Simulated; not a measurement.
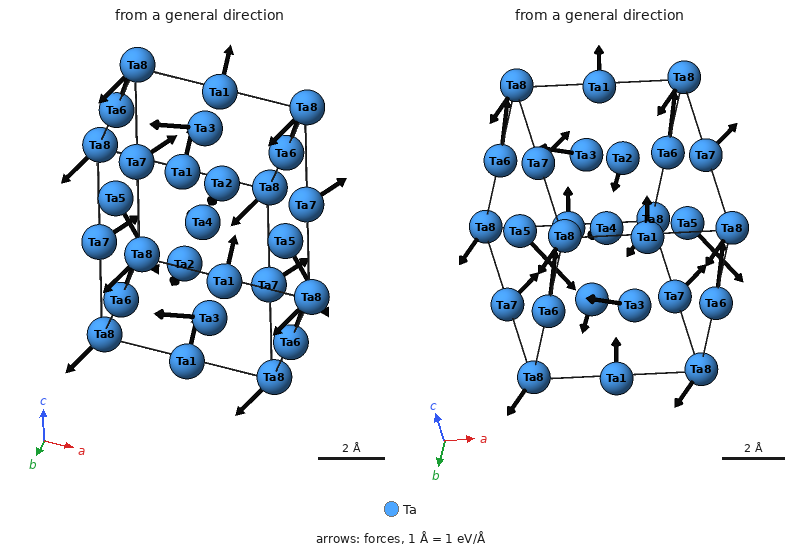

An orthographic spheres-only view of the structure, from two general directions. The edges of the cell (the run's own, in a reduced setting) are marked. The arrows are the computed forces on the atoms.

System: Ta. All computed values are from the program, DFT PBE, scalar-relativistic, plane waves, PAW. Settings: a 420 eV plane-wave basis, k-points about 0.14 Å⁻¹ apart, Gaussian smearing of 0.15 eV, no spin polarisation.

**Would an optimiser stop at this geometry?**

No. The atoms still feel forces of up to about 2.2 eV/Å, far above a usual threshold of 0.01 to 0.03 eV/Å.

**Which atom is pushed hardest?**

Ta5, about 2.2 eV/Å.

Source of the structure: a structure as deposited in the Crystallography Open Database. The cell was then strained or its atoms displaced on purpose. It went into a calculation with the program.

Cost: the PBE single point behind this (8 atoms in its input) took 2.5 min of wall time on 2 threads of virtual AMD Turin (Zen 5), with a peak memory of 2.8 GiB. The host was shared with other jobs. The program was a development build.
